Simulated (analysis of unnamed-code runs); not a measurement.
# Polaron hop: hole on O in Sc₂Si₂O₇

In Sc₂Si₂O₇ (C2/m) one electron was removed, and the hole traps itself on an O atom with the lattice distorted round it. The picture follows the energy (PBEsol+U, 88 atoms) while all atoms move in a straight line from the structure with the hole on one atom to that with it on another, 2.9 Å away, keeping the lowest state found at each point.

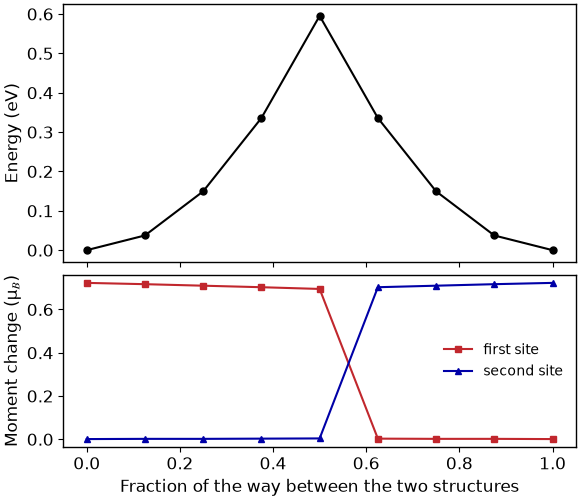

The energy rises to about 0.59 eV, where the state with the hole on the first atom crosses that with it on the second, 0.50 of the way along, and both ends are alike. At the start the hole sits on the first O atom, whose moment differs from that in the host by 0.72 μB; at the end it sits on the second. The straight line between the structures isn't the lowest path, and only a few of its points were run, so this is a rough figure for the barrier. Both the trapping and the barrier depend on the U that was chosen.

Values given without a source come from calculations.

Wall times in the study that this comes from, which may hold more runs than are used here (Sc2Si2O7, 88 atoms, k-mesh 1×1×1, cutoff 420 eV), all on 8 threads of Arm Neoverse V2, shared host:

| run | level | charge | runs | wall time |
| --- | --- | --- | --- | --- |
| relaxation of atoms | PBEsol+U | 0 | 1 | 32 s |
| relaxation of atoms | PBEsol+U, spin-polarised | +1 | 2 | 2.5 min each |
| SCF, from a saved state | PBEsol+U, spin-polarised | +1 | 10 | 20 to 26 s each |
| SCF | PBEsol+U, spin-polarised | +1 | 1 | 26 s |

Each time is that of one step. Some steps read the files of earlier runs, which need not all be listed here.
